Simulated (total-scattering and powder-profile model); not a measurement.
# Small-angle scattering by a nanoparticle of Cu₃SbSe₄

A sphere 1.6 nm across, with 95 atoms, was cut from crystalline Cu₃SbSe₄, and its scattering of X-rays was summed over all pairs of atoms. It lies in vacuum.

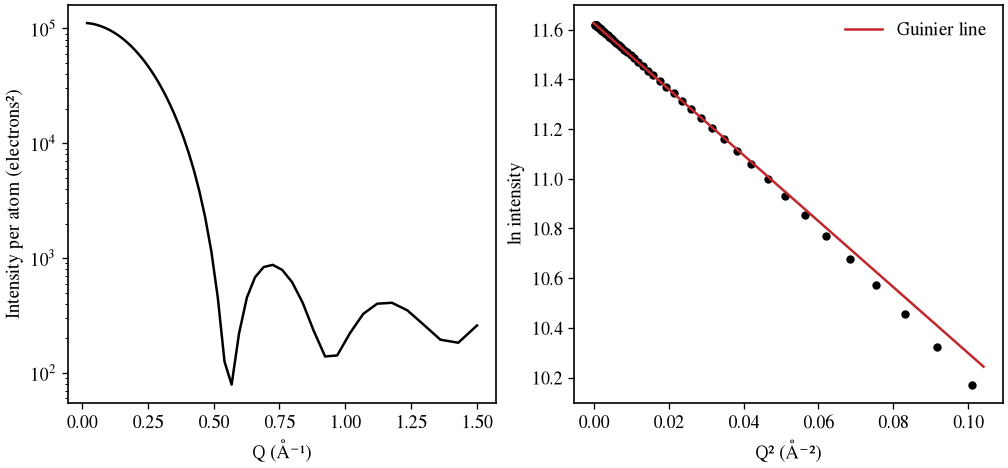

At small Q the intensity follows exp(−Q²R_g²/3). The slope of ln I against Q² is −13.3 Å², so R_g = √(3 × 13.3) = 6.3 Å; the atoms' positions give 6.2 Å. For a smooth sphere R_g = √(3/5) R, 6.2 Å for the radius of 8 Å. The first minimum, at 0.56 Å⁻¹, tells the size too: a sphere has it where QR = 4.49, so R = 8.0 Å.

Unless a measurement is named, the values are calculated.
